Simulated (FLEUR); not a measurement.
**A series of single points on ZrC**

System: ZrC (Fm-3m, 2 atoms in the cell).
Method: Kohn-Sham DFT of a periodic cell, SCAN, all-electron, no spin polarisation (FLEUR MaX-R8.1 (later development tree)).

The 5 runs differ only in the geometry, by an even scaling of the cell at fixed fractional positions. The structure derives from an entry of the Crystallography Open Database.

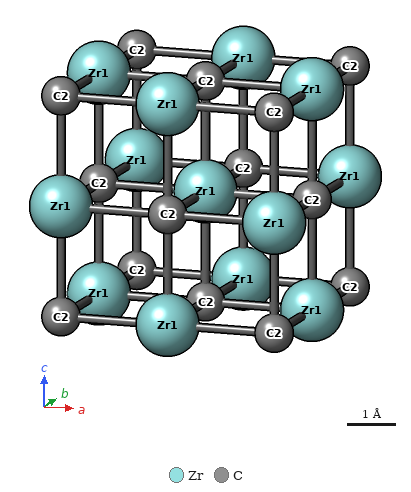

Figure 1. The structure of run 3 (ball-and-stick view of the cell 4 times as large as that of the calculation, set on its symmetry axes, seen slightly off an axis; atoms are numbered from 1 in the order of the input).

## Input of run 3
```
<?xml version="1.0" encoding="UTF-8" standalone="no"?>
<fleurInput fleurInputVersion="0.39">
   <comment>
      ZrC                                                                                                 
   </comment>
   <calculationSetup>
      <cutoffs Kmax="4.56" Gmax="14.1" GmaxXC="14.1" numbands="0"/>
      <scfLoop itmax="60" minDistance="0.00001" maxIterBroyd="15" imix="Anderson" alpha="0.05" precondParam="0.0" spinf="2.0" sdNocoIR="T"/>
      <coreElectrons ctail="F" frcor="F" kcrel="0" coretail_lmax="0"/>
      <xcFunctional name="LibXC" relativisticCorrections="F">
         <LibXCName exchange="mgga_x_scan" correlation="mgga_c_scan"/>
         <AuxGGA exchange="117" correlation="130"/>
      </xcFunctional>
      <magnetism jspins="1"/>
      <soc l_soc="F" theta="0.0" phi="0.0" spav="F"/>
      <expertModes spex="0" secvar="F"/>
      <geometryOptimization l_f="F" forcealpha="1.0" forcemix="BFGS" epsdisp="0.00001" epsforce="0.00001"/>
      <ldaU l_linMix="F" mixParam="0.05" spinf="1.0"/>
   </calculationSetup>
   <cell>
      <bzIntegration valenceElectrons="16.0" mode="hist" fermiSmearingEnergy="0.00183747">
         <kPointListSelection listName="default-1"/>
         <!-- k-points included here -->
         <xi:include xmlns:xi="http://www.w3.org/2001/XInclude" href="kpts.xml"> </xi:include>
      </bzIntegration>
      <!-- symmetry operations included here -->
      <xi:include xmlns:xi="http://www.w3.org/2001/XInclude" href="sym.xml"> </xi:include>
      <bulkLattice scale="1.0000000000">
         <bravaisMatrix>
            <row-1>    0.0000000000000000     4.4692022846790005     4.4692022846790005</row-1>
            <row-2>    4.4692022846790005     0.0000000000000000     4.4692022846790005</row-2>
            <row-3>    4.4692022846790005     4.4692022846790005     0.0000000000000000</row-3>
         </bravaisMatrix>
      </bulkLattice>
   </cell>
   <atomSpecies>
      <species name="Zirconium (Zr)" element="Zr" atomicNumber="40">
         <mtSphere radius="2.43" gridPoints="829" logIncrement="0.015"/>
         <atomicCutoffs lmax="10" lnonsphr="8"/>
         <electronConfig flipSpins="F">
            <coreConfig>(1s1/2) (2s1/2) (2p1/2) (2p3/2) (3s1/2) (3p1/2) (3p3/2) (3d3/2) (3d5/2)</coreConfig>
            <valenceConfig>(4s1/2) (4p1/2) (4p3/2) (5s1/2) (4d3/2) (4d5/2)</valenceConfig>
            <stateOccupation state="(4d3/2)" spinUp="0.400000" spinDown="0.400000"/>
            <stateOccupation state="(4d5/2)" spinUp="0.600000" spinDown="0.600000"/>
         </electronConfig>
         <energyParameters s="5" p="5" d="4" f="4"/>
         <lo type="SCLO" l="0" n="4" eDeriv="0"/>
         <lo type="SCLO" l="1" n="4" eDeriv="0"/>
         <lo type="SCLO" l="1" n="4" eDeriv="1"/>
         <lo type="SCLO" l="2" n="4" eDeriv="2"/>
         <lo type="SCLO" l="3" n="4" eDeriv="2"/>
      </species>
      <species name="Carbon (C)" element="C" atomicNumber="6">
         <mtSphere radius="1.58" gridPoints="539" logIncrement="0.019"/>
         <atomicCutoffs lmax="8" lnonsphr="6"/>
         <electronConfig flipSpins="F">
            <coreConfig>(1s1/2)</coreConfig>
            <valenceConfig>(2s1/2) (2p1/2) (2p3/2)</valenceConfig>
            <stateOccupation state="(2p1/2)" spinUp="0.333333" spinDown="0.333333"/>
            <stateOccupation state="(2p3/2)" spinUp="0.666667" spinDown="0.666667"/>
         </electronConfig>
         <energyParameters s="2" p="2" d="3" f="4"/>
         <lo type="SCLO" l="0" n="2" eDeriv="2"/>
         <lo type="SCLO" l="1" n="2" eDeriv="2"/>
         <lo type="SCLO" l="2" n="3" eDeriv="2"/>
      </species>
   </atomSpecies>
   <atomGroups>
      <atomGroup species="Zirconium (Zr)">
         <relPos label="                   1">1.000/2.000 1.000/2.000 1.000/2.000</relPos>
         <force calculate="T" relaxXYZ="TTT"/>
      </atomGroup>
      <atomGroup species="Carbon (C)">
         <relPos label="                   2">.0000000000 .0000000000 .0000000000</relPos>
         <force calculate="T" relaxXYZ="TTT"/>
      </atomGroup>
   </atomGroups>
   <output dos="F" band="F" slice="F">
      <checks vchk="F" cdinf="F"/>
      <bandDOS minEnergy="-.5*Htr" maxEnergy="0.5*Htr" sigma="0.015" storeEVData="T"/>
      <vacuumDOS vacdos="F" integ="F" star="F" nstars="0" locx1="0.0" locy1="0.0" locx2="0.0" locy2="0.0" nstm="0" tworkf="0.0"/>
      <unfoldingBand unfoldBand="F" supercellX="1" supercellY="1" supercellZ="1"/>
      <plotting iplot="0" polar="F">
         <plot TwoD="T" vec1="  1.0  0.0  0.0" vec2="  0.0  1.0  0.0" vec3="  0.0  0.0  1.0" zero="  0.0  0.0  0.0" file="plot"/>
      </plotting>
      <chargeDensitySlicing numkpt="0" minEigenval="0.0" maxEigenval="0.0" nnne="0" pallst="F"/>
      <specialOutput eonly="F"/>
      <moessbauerParams electricFieldGradient="T" isomerShift="T" coreHyperfine="T" valenceHyperfine="T"/>
      <magneticCircularDichroism mcd="F" energyLo="-10.0" energyUp="0.0"/>
   </output>
  <!-- We include the file relax.xml here to enable relaxations (see documentation) -->
  <xi:include xmlns:xi="http://www.w3.org/2001/XInclude" href="relax.xml"> <xi:fallback/> </xi:include>
</fleurInput>
```

Command:
```bash
inpgen -f crystal.txt -profile fastHighL; fleur_MPI
```

Run 2 has the same physical settings and fractional positions; its lattice vectors (Å) are:
```
   0.000000    2.333037    2.333037
   2.333037    0.000000    2.333037
   2.333037    2.333037    0.000000
```

## Results, with one run withheld

```tsv
run	volume per atom (Å³)	free energy per atom, from the lowest run given (meV)
1	12.434	17.68
2	12.699	?
3	13.228	0.00
4	13.757	25.08
5	14.022	46.81
```

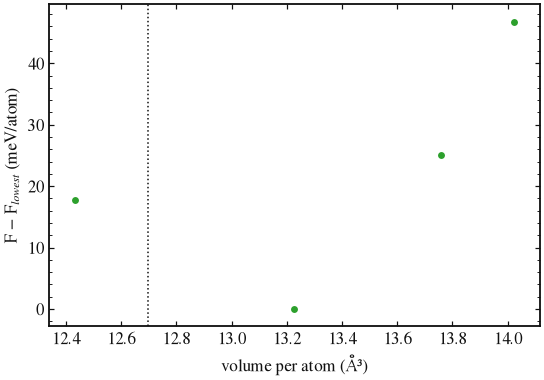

Figure 2. Free energy per atom of the runs given; the dotted line marks run 2.

What should run 2 give?

A quadratic polynomial in V^(−2/3) (the Birch–Murnaghan form), fitted to the 4 runs given, misses them by at most 0.05 meV per atom. With x = V^(−2/3) − 0.17781 Å⁻², it reads F = 3.02 − 3745.7 x + 6.4265e+05 x² (meV per atom). At run 2 it gives 3.32 meV per atom, and the run itself gives 3.03. The fit has its minimum at 13.016 Å³ per atom, where V d²F/dV² gives 230 GPa: the bulk modulus at this level, since symmetry fixes the shape and the positions.

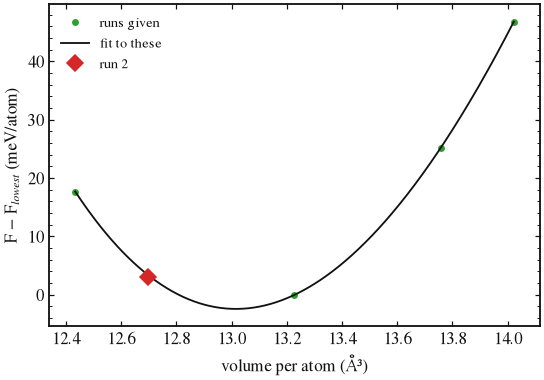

Figure 3. The fit and the withheld run.

## End of the output (run 2)
```
[...]
The functional 'Hammer, Hansen, and Norskov' is an exchange functional, it belongs to the 'GGA' family and is defined in the reference(s):
[1] B. Hammer, L. B. Hansen, and J. K. Nørskov.,  Phys. Rev. B 59, 7413 (1999)
The functional 'Perdew, Burke & Ernzerhof' is a correlation functional, it belongs to the 'GGA' family and is defined in the reference(s):
[1] J. P. Perdew, K. Burke, and M. Ernzerhof.,  Phys. Rev. Lett. 77, 3865 (1996)
[2] J. P. Perdew, K. Burke, and M. Ernzerhof.,  Phys. Rev. Lett. 78, 1396 (1997)
 Using same functional for VXC and EXC
Nuclear radius smaller than smallest radial mesh point for atom type 2 -- skipping its core isomer shift
Nuclear radius smaller than smallest radial mesh point for atom type 2 -- skipping its isomer shift

 Iteration:    17   Distance:       0.00014307 me/bohr^3
The functional 'Hammer, Hansen, and Norskov' is an exchange functional, it belongs to the 'GGA' family and is defined in the reference(s):
[1] B. Hammer, L. B. Hansen, and J. K. Nørskov.,  Phys. Rev. B 59, 7413 (1999)
The functional 'Perdew, Burke & Ernzerhof' is a correlation functional, it belongs to the 'GGA' family and is defined in the reference(s):
[1] J. P. Perdew, K. Burke, and M. Ernzerhof.,  Phys. Rev. Lett. 77, 3865 (1996)
[2] J. P. Perdew, K. Burke, and M. Ernzerhof.,  Phys. Rev. Lett. 78, 1396 (1997)
 Using same functional for VXC and EXC
Nuclear radius smaller than smallest radial mesh point for atom type 2 -- skipping its core isomer shift
Nuclear radius smaller than smallest radial mesh point for atom type 2 -- skipping its isomer shift

 Iteration:    18   Distance:       0.00002332 me/bohr^3
The functional 'Hammer, Hansen, and Norskov' is an exchange functional, it belongs to the 'GGA' family and is defined in the reference(s):
[1] B. Hammer, L. B. Hansen, and J. K. Nørskov.,  Phys. Rev. B 59, 7413 (1999)
The functional 'Perdew, Burke & Ernzerhof' is a correlation functional, it belongs to the 'GGA' family and is defined in the reference(s):
[1] J. P. Perdew, K. Burke, and M. Ernzerhof.,  Phys. Rev. Lett. 77, 3865 (1996)
[2] J. P. Perdew, K. Burke, and M. Ernzerhof.,  Phys. Rev. Lett. 78, 1396 (1997)
 Using same functional for VXC and EXC
Nuclear radius smaller than smallest radial mesh point for atom type 2 -- skipping its core isomer shift
Nuclear radius smaller than smallest radial mesh point for atom type 2 -- skipping its isomer shift

 Iteration:    19   Distance:       0.00000656 me/bohr^3

 ********************************************************************
 Run finished successfully
 Stop message:
   all done
 ********************************************************************
```

Timing: 5 timed runs behind this (SCAN equation of state; inputs of 2 atoms) took 33 to 38 s of wall time each (median 37 s), on one thread of Intel Xeon Platinum 8488C (Sapphire Rapids). The hosts were shared with other jobs.
